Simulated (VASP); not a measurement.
# Which axis? Three views of CeNiC₂

CeNiC₂ (space group Amm2, No. 38); a = 3.766 Å, b = 4.502 Å and c = 5.913 Å. The picture shows the structure after relaxing cell and atoms with PBEsol in VASP.

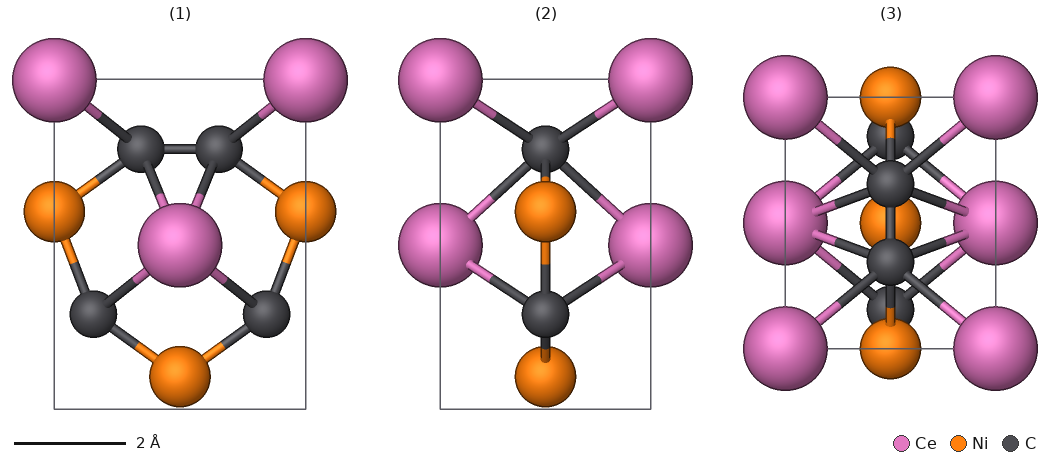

## Read from the plot

1. Panel (1) looks down which axis?
2. Panel (2) looks down which axis?
3. Panel (3) looks down which axis?

## Answers

1. Down a: its outline is spanned by b and c (4.50 by 5.91 Å), which the scale bar confirms.
2. Down b: its outline is spanned by a and c (3.77 by 5.91 Å), which the scale bar confirms.
3. Down c: its outline is spanned by a and b (3.77 by 4.50 Å), which the scale bar confirms.

Atoms that lie behind one another merge in such a view: the 13 balls drawn show at 10 places down a, 8 places down b and 13 places down c.

Run time: 7.2 min on 8 MPI ranks of Intel Xeon 6975P-C (Granite Rapids), shared host (VASP, cell relaxation, PBEsol, spin-polarised, CeNiC2, 4 atoms, k-mesh 10×10×10, cutoff 520 eV).
